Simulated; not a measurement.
# Single-point calculation, with input and output: Ga$_{2}$CuAs$_{2}$ (part 1 of 2)

- system: Ga$_{2}$CuAs$_{2}$ (slab, 5 atoms in the cell)
- method: DFT PBE+D3(BJ), scalar-relativistic, plane waves, PAW, PAW set soft_1, spin-polarised

The structure derives from an entry of the Crystallography Open Database. Figures and captions count atoms from 1; the log counts them from 0 in places.

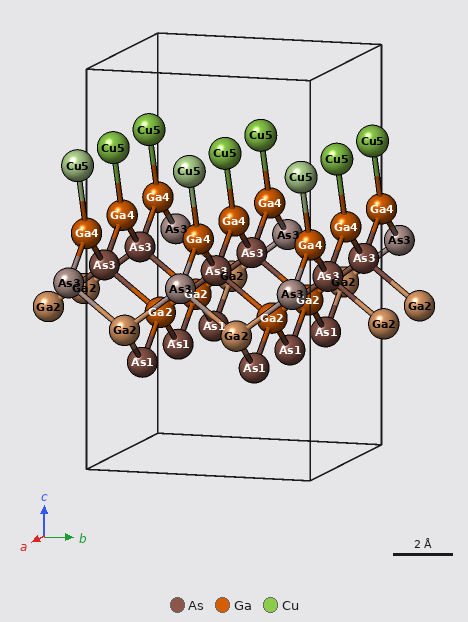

**Figure 1.** The input geometry (ball-and-stick view of the 2 × 2 repeat of the cell, with the vacuum cut short, seen slightly off an axis; neighbours outside the cell are drawn fainter; atoms are numbered from 1 in the order of the input). An atom can appear more than once, as a periodic image. Near neighbours in the periodic cell (some may lie outside the picture): As has 2 Ga at 2.46 Å; Ga has 4 As at 2.46 to 2.53 Å; As has 4 Ga at 2.45 to 2.53 Å; Ga has 2 As at 2.45 Å and 1 Cu at 2.69 Å; Cu has 1 Ga at 2.69 Å.

**Summary**

- outcome: converged
- electrons treated: 75
- free energy: −23901.5178 eV
- work function, top face: 4.18 eV
- work function, bottom face: 5.73 eV
- Fermi energy: −0.921 eV
- gap on the k-point mesh: none (metallic)
- net moment of the cell: 0.14 μB
- integrated absolute moment: 0.15 μB
- work function (upper face): 4.18 eV
- largest force (length of the vector): 1.231 eV/Å
- hardware: 1 thread of Arm Neoverse V2, 24 GiB of memory available, shared host
- wall time: 91 s
- peak memory: 0.73 GiB

**Input file**
```yaml
crystal:
  lattice:
    - [4.0137031116, 0.0, 0.0]
    - [0.0, 4.0137031116, 0.0]
    - [0.0, 0.0, 21.6700524342]
  atoms:
    - { symbol: As, position: [0.0, 0.5, 0.18458654] }
    - { symbol: Ga, position: [0.5, 0.5, 0.2500713074] }
    - { symbol: As, position: [0.5, 0.0, 0.321271763] }
    - { symbol: Ga, position: [0.0, 0.0, 0.3862497546] }
    - { symbol: Cu, position: [0.25, 0.0, 0.5016163421], spin: 1.0 }
basis:
  ecutwfc: 420
kpoints:
  mp_grid: { grid: [7, 7, 1] }
hamiltonian:
  xc: pbe
  pseudopotentials: { kind: paw, paw: { folder: soft_1 } }
  dispersion: d3bj
scf:
  occupations: { method: gaussian, width: 0.05 }
output:
  forces: true
  eigenvalues: true
  populations: true
magnetization:
  spin_polarized: true
efield:
  axis: 3
  dipole_correction: true
  ramp_width: 0.04
```

Launched with:
```bash
dft run input.yaml --threads 1 --pin off --max-ram 3072MiB --backend cpu --events-out ev --progress --plain --runs-dir out
```

**What the program printed**
```
Engine: dft, aarch64-unknown-linux-gnu
Pseudopotentials: kind: paw
Pseudopotential: As, paw, valence charge 15, recommended cutoff 420 eV (normal), [file]
Pseudopotential: Ga, paw, valence charge 13, recommended cutoff 420 eV (normal), [file]
Pseudopotential: Cu, paw, valence charge 19, recommended cutoff 420 eV (normal), [file]
Functional definition: PBE
  parameter kappa = 0.804
  parameter beta = 0.06672455060314922
  exchange = pbe_x(kappa = kappa, mu = beta*pi^2/3)
  correlation = pbe_c(beta = beta)
Crystal: 5 atoms, lattice volume = 349.100 Å³
Basis set: ecut = 420 eV, 6817 PW (Γ), exchange–correlation on 54×54×300 points (8 copies of the dense FFT grid, shifted against one another)
Bands: 46, of which v1, the nominal top of the filled ones, is band 38 counted from 1 (37 counted from 0)
Symmetry: 2 space group operations
k-points: 16 of 49 (time reversal used)
Non-local potential: As, projectors of the file, l = 0: 2, l = 1: 2, l = 2: 3, l = 3: 1
Non-local potential: Ga, projectors of the file, l = 0: 2, l = 1: 2, l = 2: 3, l = 3: 1
Non-local potential: Cu, projectors of the file, l = 0: 3, l = 1: 2, l = 2: 3, l = 3: 1
PAW form: soft (Blöchl's): semilocal exchange-correlation on the pseudo side does not see the compensation charge
PAW one-centre angular grid: As, 590 points (default); XC on 64 Gauss nodes
PAW one-centre angular grid: Ga, 590 points (default); XC on 64 Gauss nodes
PAW one-centre angular grid: Cu, 590 points (default); XC on 64 Gauss nodes
Initial density: superposition of atomic densities (neutral atoms: chi_scale 0, normalization atom)
Starting moments: Σ|m| = 1 μB on 1 of 5 sites
Initial wavefunctions: pseudopotential atomic-orbital guess
Functional: x = pbe(κ = 0.804, μ = 0.2195149727645171), c = pbe(β = 0.06672455060314922)
SCF iter   1: F=—  HF=-23903.071767 eV  |F-HF|=—  |Δ(HF+E_count)|=         —  Δρ=5.24e-2 (↑3.68e-2 ↓5.24e-2)  dr2=6.60e1  dr2_m=2.34e-1  M=1.102 μB ∫|m|=1.397 μB  β_m=1.00  ethr=3.10e-3  p=-0.000 e·Å  D=-1.33e-7 V/Å  ΔV_dip=0.00 eV  dr2_dipole=2.36e1  V_vac-E_F(+/−)=4.74/4.74 eV  ⟨swp⟩=7.2  Hψ=5732  notcnv=0  defer=3
efield: sawtooth ramp at fractional position 0.8231 (placed from the atoms, in the widest stretch of the axis that holds none; the zero of the levels goes with the place), width 0.0400; the density the first Hamiltonian is built on has a dipole p = -0.000 e·Å; the dipole correction subtracts the counter field D = -1.33e-7 V/Å, which shifts the + side's vacuum level by +0.00 eV against the − side's; the planar-averaged density in the ramp window peaks in size at 8.0e-6 e/Å³
preconditioner: auto → LDOS  [metal: Δε(μ)=0.011 eV  Ē_g=11.329 eV  σ=0.050 eV  W_gap=0.13  n_scr=50 (ndim 8)  ℏωp=13.6 eV  f_vac=0.563  D(μ)=12.49/eV (n_scr^D=104)]
spin=Collinear: LDOS preconditioning applied to the charge; magnetization (m = ρ↑ − ρ↓) channel mixes plain (no charge-response kernel on spin).
SCF iter   2: F=—  HF=-23901.444029 eV  |F-HF|=—  |Δ(HF+E_count)|=    1.63e0  Δρ=3.80e-2 (↑3.80e-2 ↓1.38e-2)  dr2=4.45e0  dr2_m=1.92e0  M=0.213 μB ∫|m|=0.539 μB  β_m=0.30  ethr=3.10e-3  p=0.139 e·Å  D=7.20e-2 V/Å  ΔV_dip=-1.56 eV  dr2_dipole=3.42e-1  V_vac-E_F(+/−)=4.15/5.71 eV  ⟨swp⟩=3.0  Hψ=1982  notcnv=0  defer=90  κ⁻¹=1.0e0(r=1)
SCF iter   3: F=—  HF=-23901.336783 eV  |F-HF|=—  |Δ(HF+E_count)|=   1.07e-1  Δρ=2.89e-2 (↑2.89e-2 ↓2.09e-2)  dr2=9.63e-1  dr2_m=1.88e0  M=0.018 μB ∫|m|=0.260 μB  β_m=0.30  ethr=3.10e-3  p=0.155 e·Å  D=8.05e-2 V/Å  ΔV_dip=-1.74 eV  dr2_dipole=5.34e-2  V_vac-E_F(+/−)=3.88/5.62 eV  ⟨swp⟩=2.2  Hψ=1861  notcnv=0  defer=86  κ⁻¹=7.4e-3(r=2)
SCF iter   4: F=—  HF=-23901.362873 eV  |F-HF|=—  |Δ(HF+E_count)|=   2.61e-2  Δρ=1.93e-2 (↑1.83e-2 ↓1.93e-2)  dr2=6.56e-2  dr2_m=1.12e0  M=0.022 μB ∫|m|=0.167 μB  β_m=0.30  ethr=1.28e-3  p=0.128 e·Å  D=6.65e-2 V/Å  ΔV_dip=-1.44 eV  dr2_dipole=3.21e-3  V_vac-E_F(+/−)=4.13/5.57 eV  ⟨swp⟩=2.2  Hψ=1784  notcnv=0  defer=88  κ⁻¹=5.6e-4(r=3)
SCF iter   5: F=—  HF=-23901.433230 eV  |F-HF|=—  |Δ(HF+E_count)|=   7.04e-2  Δρ=1.39e-2 (↑1.39e-2 ↓1.35e-2)  dr2=2.45e-2  dr2_m=5.96e-1  M=0.029 μB ∫|m|=0.140 μB  β_m=0.30  ethr=8.74e-5  p=0.129 e·Å  D=6.67e-2 V/Å  ΔV_dip=-1.44 eV  dr2_dipole=1.12e-3  V_vac-E_F(+/−)=4.18/5.62 eV  ⟨swp⟩=2.2  Hψ=2073  notcnv=0  defer=90  κ⁻¹=1.9e-4(r=4)
SCF iter   6: F=—  HF=-23901.478452 eV  |F-HF|=—  |Δ(HF+E_count)|=   4.52e-2  Δρ=1.02e-2 (↑9.98e-3 ↓1.02e-2)  dr2=3.10e-3  dr2_m=3.25e-1  M=0.036 μB ∫|m|=0.117 μB  β_m=0.30  ethr=3.26e-5  p=0.128 e·Å  D=6.65e-2 V/Å  ΔV_dip=-1.44 eV  dr2_dipole=6.96e-5  V_vac-E_F(+/−)=4.24/5.68 eV  ⟨swp⟩=2.4  Hψ=1976  notcnv=0  defer=90  κ⁻¹=1.6e-5(r=5)
SCF iter   7: F=—  HF=-23901.495955 eV  |F-HF|=—  |Δ(HF+E_count)|=   1.75e-2  Δρ=7.52e-3 (↑7.38e-3 ↓7.52e-3)  dr2=1.17e-3  dr2_m=1.77e-1  M=0.041 μB ∫|m|=0.102 μB  β_m=0.36  ethr=4.13e-6  p=0.134 e·Å  D=6.93e-2 V/Å  ΔV_dip=-1.50 eV  dr2_dipole=6.01e-5  V_vac-E_F(+/−)=4.21/5.71 eV  ⟨swp⟩=2.0  Hψ=2300  notcnv=0  defer=90
Mixer restart at iter 7: flushing history
spin-set hold released at iteration 7 (site moments contracting): the magnetisation degrees of freedom join the quasi-Newton model from the next iteration; the mixer history was flushed
SCF iter   8: F=—  HF=-23901.505963 eV  |F-HF|=—  |Δ(HF+E_count)|=   1.00e-2  Δρ=5.10e-3 (↑5.00e-3 ↓5.10e-3)  dr2=9.81e-4  dr2_m=8.15e-2  M=0.050 μB ∫|m|=0.095 μB  β_m=0.64  ethr=1.56e-6  p=0.135 e·Å  D=6.99e-2 V/Å  ΔV_dip=-1.51 eV  dr2_dipole=9.98e-5  V_vac-E_F(+/−)=4.21/5.72 eV  ⟨swp⟩=2.0  Hψ=2585  notcnv=0  defer=90
density mixer auto → msr1: a metal under ldos (density of states about μ 0.86 of a free-electron gas's, 50 screened modes)
SCF iter   9: F=—  HF=-23901.515865 eV  |F-HF|=—  |Δ(HF+E_count)|=   9.90e-3  Δρ=3.33e-4 (↑2.15e-4 ↓3.33e-4)  dr2=6.73e-4  dr2_m=2.15e-4  M=0.100 μB ∫|m|=0.104 μB  β_m=0.82  ethr=1.31e-6  p=0.138 e·Å  D=7.14e-2 V/Å  ΔV_dip=-1.55 eV  dr2_dipole=2.12e-4  V_vac-E_F(+/−)=4.20/5.74 eV  ⟨swp⟩=2.2  Hψ=2701  notcnv=0  defer=90
SCF iter  10: F=—  HF=-23901.517387 eV  |F-HF|=—  |Δ(HF+E_count)|=   1.52e-3  Δρ=2.98e-4 (↑2.64e-4 ↓2.98e-4)  dr2=6.99e-4  dr2_m=1.39e-4  M=0.136 μB ∫|m|=0.142 μB  β_m=0.91  ethr=8.97e-7  p=0.138 e·Å  D=7.18e-2 V/Å  ΔV_dip=-1.56 eV  dr2_dipole=1.70e-4  V_vac-E_F(+/−)=4.19/5.74 eV  ⟨swp⟩=2.1  Hψ=2884  notcnv=0  defer=86
SCF iter  11: F=—  HF=-23901.518162 eV  |F-HF|=—  |Δ(HF+E_count)|=   7.75e-4  Δρ=5.67e-4 (↑5.00e-4 ↓5.67e-4)  dr2=2.70e-3  dr2_m=2.89e-5  M=0.142 μB ∫|m|=0.151 μB  β_m=0.65  ethr=8.97e-7  p=0.138 e·Å  D=7.13e-2 V/Å  ΔV_dip=-1.54 eV  dr2_dipole=1.61e-4  V_vac-E_F(+/−)=4.19/5.73 eV  ⟨swp⟩=2.0  Hψ=2608  notcnv=0  defer=86  recentre
SCF iter  12: F=—  HF=-23901.517765 eV  |F-HF|=—  |Δ(HF+E_count)|=   3.97e-4  Δρ=6.24e-5 (↑6.24e-5 ↓5.16e-5)  dr2=2.11e-4  dr2_m=4.51e-6  M=0.143 μB ∫|m|=0.155 μB  β_m=0.75  ethr=8.97e-7  p=0.138 e·Å  D=7.16e-2 V/Å  ΔV_dip=-1.55 eV  dr2_dipole=7.95e-5  V_vac-E_F(+/−)=4.17/5.73 eV  ⟨swp⟩=2.0  Hψ=2642  notcnv=0  defer=86
SCF iter  13: F=—  HF=-23901.517767 eV  |F-HF|=—  |Δ(HF+E_count)|=   1.35e-6  Δρ=4.64e-5 (↑4.64e-5 ↓3.39e-5)  dr2=3.81e-5  dr2_m=1.66e-6  M=0.142 μB ∫|m|=0.154 μB  β_m=0.72  ethr=2.82e-7  p=0.138 e·Å  D=7.13e-2 V/Å  ΔV_dip=-1.55 eV  dr2_dipole=1.09e-5  V_vac-E_F(+/−)=4.18/5.73 eV  ⟨swp⟩=1.9  Hψ=1484  notcnv=0  defer=86
SCF iter  14: F=—  HF=-23901.517812 eV  |F-HF|=—  |Δ(HF+E_count)|=   4.53e-5  Δρ=1.66e-5 (↑1.66e-5 ↓1.38e-5)  dr2=4.06e-6  dr2_m=2.46e-7  M=0.142 μB ∫|m|=0.155 μB  β_m=0.60  ethr=5.08e-8  p=0.137 e·Å  D=7.13e-2 V/Å  ΔV_dip=-1.54 eV  dr2_dipole=1.08e-7  V_vac-E_F(+/−)=4.18/5.73 eV  ⟨swp⟩=2.0  Hψ=1974  notcnv=0  defer=86
SCF iter  15: F=—  HF=-23901.517811 eV  |F-HF|=—  |Δ(HF+E_count)|=   1.35e-6  Δρ=1.00e-5 (↑1.00e-5 ↓8.20e-6)  dr2=1.58e-7  dr2_m=2.39e-7  M=0.142 μB ∫|m|=0.155 μB  β_m=0.71  ethr=5.42e-9  p=0.138 e·Å  D=7.13e-2 V/Å  ΔV_dip=-1.54 eV  dr2_dipole=1.45e-10  V_vac-E_F(+/−)=4.18/5.73 eV  ⟨swp⟩=2.0  Hψ=2128  notcnv=0  defer=86
SCF iter  16: F=—  HF=-23901.517812 eV  |F-HF|=—  |Δ(HF+E_count)|=   9.33e-7  Δρ=1.49e-6 (↑1.19e-6 ↓1.49e-6)  dr2=1.72e-8  dr2_m=3.20e-9  M=0.142 μB ∫|m|=0.155 μB  β_m=0.74  ethr=1.33e-10  p=0.138 e·Å  D=7.13e-2 V/Å  ΔV_dip=-1.55 eV  dr2_dipole=7.97e-10  V_vac-E_F(+/−)=4.18/5.73 eV  ⟨swp⟩=15.3  Hψ=7058  notcnv=0
SCF iter  17: F=—  HF=-23901.517812 eV  |F-HF|=—  |Δ(HF+E_count)|=   1.87e-8  Δρ=6.79e-7 (↑5.16e-7 ↓6.79e-7)  dr2=2.30e-9  dr2_m=6.38e-10  M=0.142 μB ∫|m|=0.155 μB  β_m=0.72  ethr=2.29e-11  p=0.138 e·Å  D=7.13e-2 V/Å  ΔV_dip=-1.55 eV  dr2_dipole=1.14e-12  V_vac-E_F(+/−)=4.18/5.73 eV  ⟨swp⟩=5.0  Hψ=4318  notcnv=0
SCF iter  18: F=-23901.517812 eV  HF=-23901.517812 eV  |F-HF|=9.09e-11  |Δ(HF+E_count)|=   4.26e-9  Δρ=2.02e-7 (↑1.93e-7 ↓2.02e-7)  dr2=5.19e-10  dr2_m=3.43e-11  M=0.142 μB ∫|m|=0.155 μB  ethr=3.07e-12  p=0.138 e·Å  D=7.13e-2 V/Å  ΔV_dip=-1.55 eV  dr2_dipole=1.27e-11  V_vac-E_F(+/−)=4.18/5.73 eV  ⟨swp⟩=4.0  Hψ=4247  notcnv=0
SCF 1 converged in 18 iterations: F = -23901.517812 eV  dr2 = 5.19e-10
  greatest PAW one-centre occupation: 1.000 electrons in one spin orbital (limit 2), on the Cu atom at site 4 (counted from 0), in its partial waves of l = 0
```
